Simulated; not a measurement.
Single-point calculation of AlClF$_{2}$

AlClF$_{2}$ (P1, 8 atoms in the cell), computed with DFT PBE, scalar-relativistic, plane waves, PAW, no spin polarisation.

The structure was made by a generator, so it may or may not be a known phase.

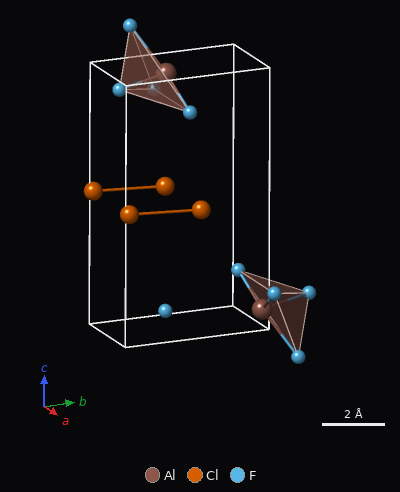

**Figure 1.** The input geometry (polyhedral view of the cell of the calculation, seen slightly off an axis; polyhedra are completed across the faces of the cell). An atom can appear more than once, as a periodic image.

### Key numbers

```json
{"quantity": "outcome", "value": "converged"}
{"quantity": "space group (tolerance 0.01 Å)", "value": "P1 (1)"}
{"quantity": "electrons treated", "value": "48"}
{"quantity": "free energy", "value": "−6472.8633 eV"}
{"quantity": "Fermi energy", "value": "2.912 eV"}
{"quantity": "gap on the k-point mesh", "value": "none (metallic)"}
{"quantity": "pressure", "value": "1.39 GPa"}
{"quantity": "largest force (length of the vector)", "value": "0.053 eV/Å"}
{"quantity": "hardware", "value": "1 thread of Arm Neoverse V2, 24 GiB of memory available, shared host"}
{"quantity": "wall time", "value": "10 s"}
{"quantity": "peak memory", "value": "0.36 GiB"}
```

### Input
```yaml
crystal:
  lattice:
    - [3.1352088685, 0.0, 0.0]
    - [0.7049940753, 4.801468264, 0.0]
    - [0.0735648242, 0.5504643341, 8.8901096657]
  atoms:
    - { symbol: Al, position: [0.0347582882, 0.52173028, 0.925142021] }
    - { symbol: Al, position: [0.9656831255, 0.961031832, 0.0763536662] }
    - { symbol: Cl, position: [0.9968725525, 0.0258867048, 0.5056039225] }
    - { symbol: Cl, position: [0.0008182929, 0.5254861301, 0.4898568196] }
    - { symbol: F, position: [0.79126713, 0.3305883222, 0.0982151432] }
    - { symbol: F, position: [0.458392169, 0.9216744201, 0.183518547] }
    - { symbol: F, position: [0.2101930545, 0.1522684622, 0.9033203784] }
    - { symbol: F, position: [0.5420153874, 0.5613338484, 0.817989502] }
basis:
  ecutwfc: 420
kpoints:
  mp_grid: { grid: [6, 4, 2] }
hamiltonian:
  xc: pbe
scf:
  occupations: { method: gaussian, width: 0.1 }
  lower_state_search: "off"
output:
  forces: true
  stress: true
  eigenvalues: true
```

Launched with:
```bash
dft run input.yaml --threads 1 --pin off --max-ram 2560MiB --backend cpu --events-out ev --progress --plain --runs-dir out
```

### What the program printed
```
Engine: dft, aarch64-unknown-linux-gnu
Pseudopotentials: kind: paw
Pseudopotential: Al, paw, valence charge 3, recommended cutoff 420 eV (normal), Al.paw
Pseudopotential: Cl, paw, valence charge 7, recommended cutoff 420 eV (normal), Cl.paw
Pseudopotential: F, paw, valence charge 7, recommended cutoff 420 eV (normal), F.paw
Functional definition: PBE
  parameter kappa = 0.804
  parameter beta = 0.06672455060314922
  exchange = pbe_x(kappa = kappa, mu = beta*pi^2/3)
  correlation = pbe_c(beta = beta)
Crystal: 8 atoms, lattice volume = 133.828 Å³
Basis set: ecut = 420 eV, 2621 PW (Γ), exchange–correlation on 48×72×120 points (8 copies of the dense FFT grid, shifted against one another)
Bands: 32, of which v1, the nominal top of the filled ones, is band 24 counted from 1 (23 counted from 0)
Symmetry: 1 space group operations
Space group: P1 (ITA 1), of the structure as read, at distance tolerance 5.1e-5 Å
k-points: 28 of 48 (time reversal used)
Non-local potential: Al, projectors of the file, l = 0: 2, l = 1: 2, l = 2: 1
Non-local potential: Cl, projectors of the file, l = 0: 2, l = 1: 2, l = 2: 2
Non-local potential: F, projectors of the file, l = 0: 2, l = 1: 2, l = 2: 1
PAW form: soft (Blöchl's): semilocal exchange-correlation on the pseudo side does not see the compensation charge
PAW one-centre angular grid: Al, 110 points (default); XC on 64 Gauss nodes
PAW one-centre angular grid: Cl, 110 points (default); XC on 64 Gauss nodes
PAW one-centre angular grid: F, 110 points (default); XC on 64 Gauss nodes
Initial density: superposition of atomic densities (neutral atoms: chi_scale 0, normalization atom), corrected by the library's trained network
Initial wavefunctions: pseudopotential atomic-orbital guess
Functional: x = pbe(κ = 0.804, μ = 0.2195149727645171), c = pbe(β = 0.06672455060314922)
SCF iter   1: F=—  HF=-6472.921220 eV  |F-HF|=—  |Δ(HF+E_count)|=         —  Δρ=8.96e-3  dr2=6.01e-1  ethr=1.77e-3  ⟨swp⟩=6.4  Hψ=4307  notcnv=0  defer=19
preconditioner: auto → LDOS  [insulator: Δε(μ)=0.145 eV  Ē_g=12.375 eV  σ=0.100 eV  W_gap=0.53  n_scr=24 (ndim 8)  ℏωp=20.3 eV  f_vac=0.109  D(μ)=1.52/eV (n_scr^D=6)  ε∞_Penn≈3.7  β→1.0]
SCF iter   2: F=—  HF=-6473.638362 eV  |F-HF|=—  |Δ(HF+E_count)|=   7.17e-1  Δρ=3.60e-2  dr2=1.05e1  ethr=1.25e-3  ⟨swp⟩=3.1  Hψ=1688  notcnv=0  defer=75  recentre
SCF iter   3: F=—  HF=-6472.865576 eV  |F-HF|=—  |Δ(HF+E_count)|=   7.73e-1  Δρ=2.63e-3  dr2=1.60e-2  ethr=1.25e-3  ⟨swp⟩=3.1  Hψ=1662  notcnv=0  defer=47
SCF iter   4: F=—  HF=-6472.864190 eV  |F-HF|=—  |Δ(HF+E_count)|=   1.39e-3  Δρ=1.95e-3  dr2=9.25e-3  ethr=3.33e-5  ⟨swp⟩=1.1  Hψ=1124  notcnv=0  defer=67
SCF iter   5: F=—  HF=-6472.863365 eV  |F-HF|=—  |Δ(HF+E_count)|=   8.25e-4  Δρ=5.85e-4  dr2=6.41e-4  ethr=1.93e-5  ⟨swp⟩=1.3  Hψ=816  notcnv=0  defer=67
SCF iter   6: F=—  HF=-6472.863357 eV  |F-HF|=—  |Δ(HF+E_count)|=   7.71e-6  Δρ=4.95e-4  dr2=3.19e-4  ethr=1.34e-6  ⟨swp⟩=2.3  Hψ=1372  notcnv=0  defer=67
SCF iter   7: F=—  HF=-6472.863309 eV  |F-HF|=—  |Δ(HF+E_count)|=   4.84e-5  Δρ=2.82e-4  dr2=7.21e-5  ethr=6.65e-7  ⟨swp⟩=1.0  Hψ=808  notcnv=0  defer=67
SCF iter   8: F=—  HF=-6472.863356 eV  |F-HF|=—  |Δ(HF+E_count)|=   4.76e-5  Δρ=1.61e-4  dr2=2.22e-5  ethr=1.50e-7  ⟨swp⟩=2.0  Hψ=957  notcnv=0  defer=67
SCF iter   9: F=—  HF=-6472.863350 eV  |F-HF|=—  |Δ(HF+E_count)|=   6.33e-6  Δρ=6.93e-5  dr2=5.86e-6  ethr=4.62e-8  ⟨swp⟩=2.0  Hψ=1349  notcnv=0  defer=67
SCF iter  10: F=—  HF=-6472.863349 eV  |F-HF|=—  |Δ(HF+E_count)|=   1.34e-6  Δρ=8.03e-6  dr2=1.26e-7  ethr=1.22e-8  ⟨swp⟩=2.0  Hψ=1346  notcnv=0  defer=67
SCF iter  11: F=-6472.863349 eV  HF=-6472.863349 eV  |F-HF|=2.25e-9  |Δ(HF+E_count)|=   6.02e-9  Δρ=2.89e-6  dr2=1.04e-8  ethr=2.08e-10  ⟨swp⟩=10.6  Hψ=3871  notcnv=0
SCF 1 converged in 11 iterations: F = -6472.863349 eV  dr2 = 1.04e-8
  greatest PAW one-centre occupation: 0.931 electrons in one spin orbital (limit 2), on the F atom at site 6 (counted from 0), in its partial waves of l = 0
```

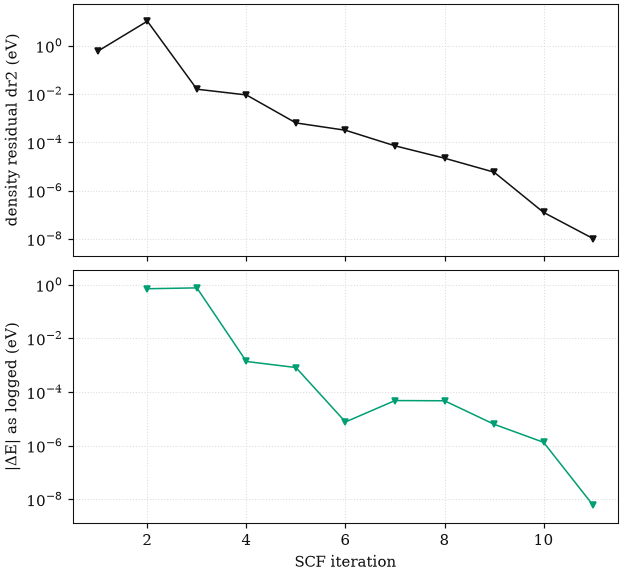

**Figure 2.** Convergence of the self-consistent field: density residual dr2 and size of the energy change against the SCF iteration. The residual comes down, with one marked jump up, by a factor of about 15, at step 2.

```
SCF converged after 11 iterations
Free energy (F): -6472.863349 eV
Harris-Foulkes:  -6472.863349 eV  (|F-HF|=2.25e-9)
Internal energy: -6472.850723 eV  (E = F + TS)
E sigma→0 (E₀):  -6472.857036 eV
Entropy (-TS):   -0.012626 eV (-1.578 meV/atom)
Fermi energy:    2.912009 eV
--- Per-component energies (eV) ---
  E_band       = -289.311446
  E_kinetic    = 1196.493665
  E_local      = -3696.534781  (includes V_loc(G=0)·N_el)
  E_nonlocal   = 369.682291
  E_hartree    = 1407.505113
  E_xc         = -611.453368
  E_vxc        = -709.133922  (∫ρ·V_xc dr)
  E_paw        = -3054.752058  (= ΣΔE_a)
  E_vpaw       = -264.836100  (= ΣTr[D̂ρ^β])
  E_aug_tail   = 0.008438  (compensation charges beyond the density's cutoff)
  E_ewald      = -2083.800022
  E_smearing   = -0.012626  (= −TS)
  E_closure    = 0.000000  (closes the sum)
  Σ components = -6472.863349   (vs F -6472.863349, Δ=0.00e0)
--- Forces (eV/Å), atoms counted from 1 ---
  atom   1  Al    -0.00711873    -0.03954203    -0.00672381
  atom   2  Al     0.00964547     0.03916629     0.03478600
  atom   3  Cl    -0.00469626    -0.00804054    -0.00004477
  atom   4  Cl     0.00340718     0.00798037     0.00952461
  atom   5  F     -0.00453861     0.01743080    -0.01538163
  atom   6  F     -0.00448984    -0.01077117     0.00361892
  atom   7  F     -0.00251407    -0.01346623     0.00635123
  atom   8  F      0.01029984     0.00734699    -0.03208028
  max |Σ_I F_I| component: 1.04e-4 eV/Å
--- Stress (GPa, compression-positive) ---
        2.688398       0.569340      -0.165772
        0.569352       0.435538       0.200628
       -0.165805       0.200647       1.042832
  P = ⅓ Tr σ = 1.3889 GPa (13.889 kbar)
--- Band table (eV; the first three rows and the last of 28) ---
  k-point 0: bands = ["-22.4393", "-21.9829", "-21.6036", "-21.1937", "-12.7961", "-9.8057", "-5.1741", "-4.6793", "-4.4321", "-4.1006", "-4.0500", "-3.3038", "-3.1202", "-3.0251", "-2.2790", "-2.2347", "-2.0992", "-2.0125", "-1.6918", "-0.0972", "1.3955", "1.9365", "2.1658", "3.5005", "6.0662", "7.0096", "8.4643", "8.5616", "10.2658", "11.3573", "11.5401", "12.9149"]
  k-point 1: bands = ["-22.4392", "-21.9830", "-21.6036", "-21.1937", "-12.7960", "-9.8057", "-5.1741", "-4.6921", "-4.4332", "-4.1009", "-4.0553", "-3.2634", "-3.1351", "-3.0241", "-2.2755", "-2.2232", "-2.0684", "-2.0218", "-1.6796", "-0.2656", "1.5615", "1.9368", "2.1590", "3.5004", "6.0675", "6.6242", "8.5851", "9.2408", "10.2470", "10.9196", "11.5641", "12.5278"]
  k-point 2: bands = ["-22.4101", "-21.9785", "-21.6272", "-21.2083", "-12.4973", "-10.4866", "-5.3675", "-4.5123", "-4.3333", "-4.0898", "-3.9487", "-3.2957", "-3.0865", "-2.5583", "-2.2979", "-2.1473", "-2.0422", "-1.8149", "-1.5981", "0.1575", "1.6003", "1.8923", "2.1189", "3.2153", "4.3191", "7.1569", "7.3910", "9.0572", "10.7062", "11.6342", "11.9116", "12.4585"]
  k-point 27: bands = ["-21.8836", "-21.8441", "-21.8023", "-21.2516", "-11.1465", "-11.0936", "-6.1015", "-5.5557", "-4.5899", "-4.4005", "-3.8956", "-3.5045", "-2.8289", "-2.8191", "-2.4408", "-2.1953", "-1.8898", "-1.5856", "-0.2164", "-0.1620", "1.0443", "1.0857", "1.5962", "1.6242", "2.9986", "7.0529", "9.2945", "10.0245", "10.4776", "11.8135", "12.0936", "12.5522"]
```

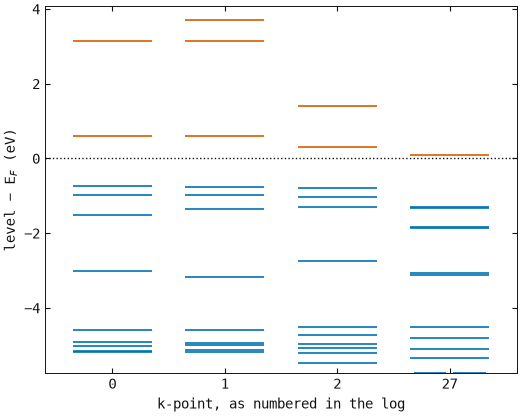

**Figure 3.** Kohn–Sham levels near the Fermi level (dotted) at the few k-points that the log prints; levels within 0.02 eV of each other stand side by side. The system is metallic on the full mesh.
